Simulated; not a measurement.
## Run report: CH2O, single-point calculation

The run: single-point calculation of CH2O. Method and program: RKS B3LYP-D4/def2-TZVPPD.

The geometry comes from this level: PBE0-D4/def2-TZVP.

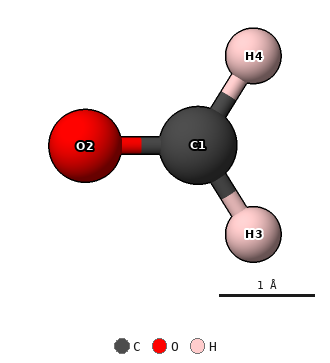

Figure 1. The input geometry (ball-and-stick view, seen on its broad side; atoms are numbered from 1 in the order of the input). Bond lengths as drawn: C–H 1.11 Å and C–O 1.20 Å.

## The input
```yaml
crystal:
  periodic: [false, false, false]
  atoms:
    - {symbol: C, position_ang: [-0.178153, 0.111210, -1.640498]}
    - {symbol: O, position_ang: [-0.616220, 0.707671, -0.701757]}
    - {symbol: H, position_ang: [0.522798, -0.739600, -1.521453]}
    - {symbol: H, position_ang: [-0.448835, 0.374915, -2.682919]}
basis:
  gaussian: {orbitals: "def2-TZVPPD.json"}
hamiltonian: {xc: {name: B3LYP}, dispersion: d4}
```

Hardware: 2 CPU threads, shared host.

Command:
```bash
dft run in.yaml --threads 2 --pin off --events-out ev --progress --plain --max-ram 5222MiB
```

## Log
```
Functional definition: B3LYP
  name "B3LYP"
  cite "Stephens, Devlin, Chabalowski & Frisch, J. Phys. Chem. 98, 11623 (1994) doi:10.1021/j100096a001"
  cite "Becke, Phys. Rev. A 38, 3098 (1988) doi:10.1103/PhysRevA.38.3098"
  cite "Lee, Yang & Parr, Phys. Rev. B 37, 785 (1988) doi:10.1103/PhysRevB.37.785"
  cite "Vosko, Wilk & Nusair, Can. J. Phys. 58, 1200 (1980) doi:10.1139/p80-159"
  parameter a0 = 0.2
  parameter ax = 0.72
  parameter ac = 0.81
  exchange = (1 - a0 - ax)*slater_x + ax*b88_x + a0*exact_x
  correlation = (1 - ac)*vwn_rpa_c + ac*lyp_c
476 factors; their error is unknown
mean field evaluation 1: about -3113.8137 eV, gradient 4.4e1 eV
mean field evaluation 2: about -3105.2487 eV, gradient 8.1e1 eV
mean field evaluation 4: about -3117.2096 eV, gradient 2.9e0 eV
mean field evaluation 8: about -3117.2251 eV, gradient 6.2e-2 eV
mean field -3117.22511605 eV, -114.5559100836 hartree, gradient 5.1e-5 eV, S^2 0.000000; 0 other end points of the search recorded, 0 dependent functions left out
reference -3117.22532696 eV, -114.5559178344 hartree; 8, 8 occupied and 103, 103 virtual orbitals, 476 factors
Total energy: -3117.26441527 eV, -114.5573543033 hartree
```

## Results in brief

```tsv
quantity	value
outcome	converged
total energy	−3117.2644 eV
mean-field energy	−3117.2253 eV
dispersion energy	−0.0391 eV
SCF solution under orbital rotations	stable
wall time	0.75 s (CPU time 1.3 s)
peak memory	0.37 GiB
```
